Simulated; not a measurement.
# Preparing ZnO (P6_3mc) as a host crystal, part 5 of 5

Before any defect goes in: ZnO (P6_3mc) at rest, and how it screens a charge.

Plane-wave PAW DFT, HSE06; relaxation of the host's cell and atoms (the session's first sound run).

So far. Step 3 (Dielectric tensors of the host): The principal values of the electronic dielectric tensor are 5.35, 5.35 and 5.38. The principal values of the static dielectric tensor are 10.39, 10.39 and 11.40.

### Step 6. Host on a dense mesh

This step: plane-wave PAW DFT, PBEsol; single point of the defect-free host, a test of the k-point sampling.

System of this step: ZnO (P6_3mc). It takes space group P6_3mc (No. 186, hexagonal). The conventional cell has a = 3.250 Å, b = 3.250 Å, c = 5.222 Å, α = 90.00°, β = 90.00°, γ = 120.00°. Nearest to Zn lie 4 O at 1.98 to 1.99 Å. O has 4 Zn at 1.98 to 1.99 Å nearest. Farther neighbours and most contacts between anions are not listed.

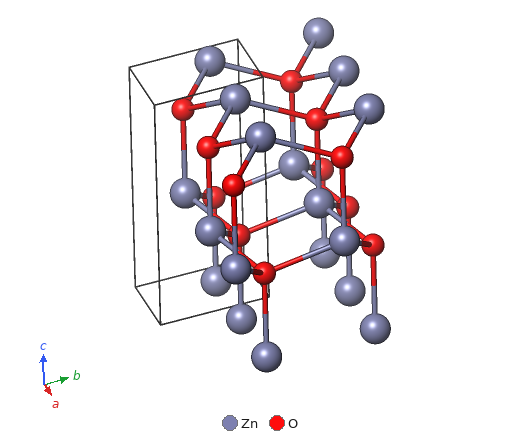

The cell of this step (zinc blue, oxygen red). 3×2×1 cells are drawn. Some periodic images of atoms are drawn too.

Contents of dense/input.yaml:

```yaml
crystal:
  lattice:
    - [3.2500422067, 0.0, 0.0]
    - [-1.6250211034, 2.8146191144, 0.0]
    - [0.0, 0.0, 5.2218835924]
  atoms:
    - { symbol: Zn, position: [0.6666666667, 0.3333333333, 0.499892716] }
    - { symbol: Zn, position: [0.3333333333, 0.6666666667, -0.000107284] }
    - { symbol: O, position: [0.6666666667, 0.3333333333, 0.880417284] }
    - { symbol: O, position: [0.3333333333, 0.6666666667, 0.380417284] }
basis:
  ecutwfc: 420
  xc_grid: 2
hamiltonian:
  xc: pbesol
kpoints:
  mp_grid: { grid: [10, 10, 6] }
scf:
  occupations: { method: fermi_dirac, width: 0.01 }
  max_iter: 100
  lower_state_search: "off"
checkpoint:
  write: "../dense.run"
  compress: false
  write_wavefunctions: false
  write_every: 100000
```

Command:

```
dft run input.yaml --threads 10 --pin off --max-ram 65945MiB --backend cpu --events-out ev --progress --plain --runs-dir out
```

Numbers of over 12 decimals in the logs are rounded to 6 here.

Output:

```text
[...]
Crystal: 4 atoms, lattice volume = 47.768 Å³
Basis set: ecut = 420 eV, 941 PW (Γ), exchange–correlation on 48×48×72 points (8 copies of the dense FFT grid, shifted against one another)
Bands: 22, of which v1, the nominal top of the filled ones, is band 18 counted from 1 (17 counted from 0)
Symmetry: 12 space group operations
[...]
k-points: 56 of 600 (time reversal used)
[...]
SCF iter   1: F=—  HF=-7684.278495 eV  |F-HF|=—  |Δ(HF+E_count)|=         —  Δρ=1.58e-2  dr2=9.61e-2  ethr=1.77e-3  ⟨swp⟩=6.0  Hψ=5517  notcnv=0
[...]
SCF iter   7: F=-7684.253662 eV  HF=-7684.253662 eV  |F-HF|=7.64e-8  |Δ(HF+E_count)|=   2.26e-7  Δρ=9.53e-6  dr2=4.30e-8  ethr=2.78e-10  ⟨swp⟩=2.2  Hψ=2533  notcnv=0
SCF 1 converged in 7 iterations: F = -7684.253662 eV  dr2 = 4.30e-8
[...]
SCF converged after 7 iterations
Free energy (F): -7684.253662 eV
[...]
Internal energy: -7684.253662 eV  (E = F + TS)
E sigma→0 (E₀):  -7684.253662 eV
Fermi energy:    7.362047 eV
[...]
```

The job ended after 0.57 s (10 threads of AMD EPYC 7R13 (Zen 3), shared host; peak memory 0.48 GiB).

### Step 7. Defect free supercell at the zone centre

System of this step: ZnO (P6_3mc). The cell holds 128 atoms: 64 Zn and 64 O. Its edges and angles: a = 15.357 Å, b = 15.357 Å, c = 12.301 Å, α = 125.3°, β = 125.3°, γ = 94.3°.

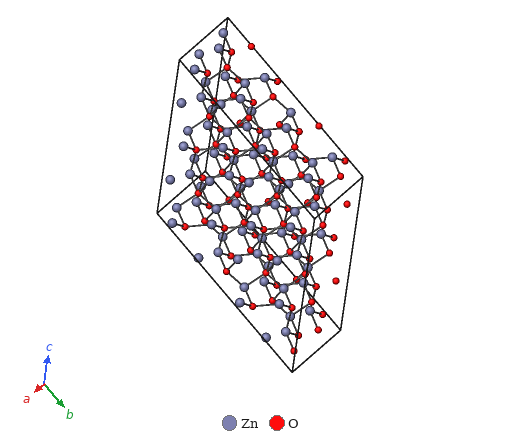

The cell of this step (zinc blue, oxygen red). Bonds to atoms that aren't drawn are left out. Some periodic images of atoms are drawn too.

Contents of pristine.sampling_gamma/input.yaml:

```yaml
crystal:
  lattice:
    - [-9.7501266201, 5.6292382288, 10.4437671849]
    - [9.7501266201, -5.6292382288, 10.4437671849]
    - [3.2500422067, 5.6292382288, -10.4437671849]
  atoms:
    - { symbol: Zn, position: [0.2083065124, 0.0416398456, 0.0] }
    - { symbol: Zn, position: [0.2083065124, 0.2916398456, 0.25] }
    - { symbol: Zn, position: [0.4583065124, 0.0416398456, 0.25] }
    - { symbol: Zn, position: [0.4583065124, 0.2916398456, 0.0] }
    - { symbol: Zn, position: [0.1666398456, 0.0833065124, 0.25] }
    - { symbol: Zn, position: [0.1666398456, 0.3333065123, 0.0] }
    - { symbol: Zn, position: [0.4166398456, 0.0833065124, 0.0] }
    - { symbol: Zn, position: [0.4166398456, 0.3333065123, 0.25] }
    - { symbol: O, position: [0.0534376544, 0.1367709876, 0.25] }
    - { symbol: O, position: [0.0534376544, 0.3867709876, 0.0] }
    - { symbol: O, position: [0.3034376543, 0.1367709876, 0.0] }
    - { symbol: O, position: [0.3034376543, 0.3867709876, 0.25] }
    - { symbol: O, position: [0.0117709876, 0.1784376544, 0.0] }
    - { symbol: O, position: [0.0117709876, 0.4284376543, 0.25] }
    - { symbol: O, position: [0.2617709876, 0.1784376544, 0.25] }
    - { symbol: O, position: [0.2617709876, 0.4284376543, 0.0] }
    - { symbol: Zn, position: [0.2083065124, 0.0416398456, 0.5] }
    - { symbol: Zn, position: [0.2083065124, 0.2916398456, 0.75] }
    - { symbol: Zn, position: [0.4583065124, 0.0416398456, 0.75] }
    - { symbol: Zn, position: [0.4583065124, 0.2916398456, 0.5] }
    - { symbol: Zn, position: [0.1666398456, 0.0833065124, 0.75] }
    - { symbol: Zn, position: [0.1666398456, 0.3333065123, 0.5] }
    - { symbol: Zn, position: [0.4166398456, 0.0833065124, 0.5] }
    - { symbol: Zn, position: [0.4166398456, 0.3333065123, 0.75] }
    - { symbol: O, position: [0.0534376544, 0.1367709876, 0.75] }
    - { symbol: O, position: [0.0534376544, 0.3867709876, 0.5] }
    - { symbol: O, position: [0.3034376543, 0.1367709876, 0.5] }
    - { symbol: O, position: [0.3034376543, 0.3867709876, 0.75] }
    - { symbol: O, position: [0.0117709876, 0.1784376544, 0.5] }
    - { symbol: O, position: [0.0117709876, 0.4284376543, 0.75] }
[... 92 atom lines left out ...]
    - { symbol: O, position: [0.8034376543, 0.6367709877, 0.5] }
    - { symbol: O, position: [0.8034376543, 0.8867709876, 0.75] }
    - { symbol: O, position: [0.5117709876, 0.6784376544, 0.5] }
    - { symbol: O, position: [0.5117709876, 0.9284376544, 0.75] }
    - { symbol: O, position: [0.7617709877, 0.6784376544, 0.75] }
    - { symbol: O, position: [0.7617709877, 0.9284376544, 0.5] }
basis:
  ecutwfc: 420
  xc_grid: 2
hamiltonian:
  xc: pbesol
kpoints:
  mp_grid: { grid: [1, 1, 1] }
scf:
  occupations: { method: fermi_dirac, width: 0.01 }
  max_iter: 100
  lower_state_search: "off"
checkpoint:
  write: "../pristine.sampling_gamma.run"
  compress: false
  write_wavefunctions: false
  write_every: 100000
```

Command:

```
dft run input.yaml --threads 10 --pin off --max-ram 65945MiB --backend cuda --events-out ev --progress --plain --runs-dir out
```

Output:

```text
[...]
GPU FFT provider: cuFFT
GPU libraries: cuBLAS 13.8.2, cuFFT 12.4.0, cuSOLVER 12.3.4
Crystal: 128 atoms, lattice volume = 1528.572 Å³
Basis set: ecut = 420 eV, 29931 PW (Γ), exchange–correlation on 216×216×180 points (8 copies of the dense FFT grid, shifted against one another)
Bands: 704, of which v1, the nominal top of the filled ones, is band 576 counted from 1 (575 counted from 0)
Symmetry: 128 space group operations
[...]
k-points: 1
[...]
GPU buffer pool allocated for 1049760 grid points (all kernels)
[...]
SCF iter   1: F=—  HF=-245895.661032 eV  |F-HF|=—  |Δ(HF+E_count)|=         —  Δρ=1.47e-2  dr2=2.58e0  ethr=1.77e-3  ⟨swp⟩=5.0  Hψ=2785  notcnv=0  defer=20
[...]
SCF iter   3: F=—  HF=-245894.970551 eV  |F-HF|=—  |Δ(HF+E_count)|=   3.71e-3  Δρ=9.72e-4  dr2=1.04e-2  ethr=1.73e-6  ⟨swp⟩=3.0  Hψ=1161  notcnv=0  defer=86
automatic band count: iteration 3 solves 667 bands in place of 704: the levels show a gap, and the empty bands left out lie too high to hold charge; the band table lists the bands solved (type scf.n_extra_bands for more)
SCF iter   4: F=—  HF=-245894.972518 eV  |F-HF|=—  |Δ(HF+E_count)|=   1.97e-3  Δρ=4.20e-4  dr2=2.42e-3  ethr=9.02e-7  ⟨swp⟩=3.0  Hψ=1286  notcnv=0  defer=86
[...]
SCF iter   8: F=-245894.973617 eV  HF=-245894.973617 eV  |F-HF|=4.47e-8  |Δ(HF+E_count)|=   1.51e-6  Δρ=1.79e-6  dr2=4.42e-8  ethr=8.68e-12  ⟨swp⟩=3.0  Hψ=1821  notcnv=0
SCF 1 converged in 8 iterations: F = -245894.973617 eV  dr2 = 4.42e-8
[...]
SCF converged after 8 iterations
Free energy (F): -245894.973617 eV
[...]
Internal energy: -245894.973617 eV  (E = F + TS)
E sigma→0 (E₀):  -245894.973617 eV
Fermi energy:    7.376550 eV
[...]
```

The job ended after 1.7 s (1 × NVIDIA H100 80GB HBM3 with 10 threads; peak memory 1.3 GiB).

### Step 8. Outcome

```json
{"primitive cell vectors, lengths": "3.250, 3.250, 5.222 Å", "electronic dielectric constant": "principal values (5.35, 5.35, 5.38)", "static dielectric constant": "principal values (10.39, 10.39, 11.40)", "gap on the k-mesh of the response run (PBEsol)": "0.69 eV", "supercell relaxed in its symmetry less the displaced and relaxed one": "0.001 eV", "energy an atom at the zone centre alone less that on the dense mesh": "0.009 eV"}
```

Step 5: The energy fell by 2.412 eV from the randomly displaced start; the atoms end within 0.005 Å of the sites as typed, once the mean shift is taken out. The displaced cell ends within 0.01 eV of the symmetric one relaxed in its symmetry, so no lower structure shows in this supercell. The k-mesh can miss the band edges, so this gap is an upper bound at this level. All at zero temperature.

[Logs are printed without paths, hosts, clocks, repeated set-up lines and the standing remarks that a program may print on its own settings, such as how far it seeks lower states.]

[Hosts, paths, dates, database ids (printed as entryN), source tags and the programs' standing remarks are cut or masked in the printed files.]

[Runs of the host that timed out are not shown.]

[For some hosts the program warned that the k-mesh of the response run may be too coarse for force constants and the static dielectric constant; such warnings are not always shown.]

[The program warned that the k-mesh of a response run behind this text may be too coarse: force constants, and the static dielectric constant and all else formed from them, are not shown converged.]
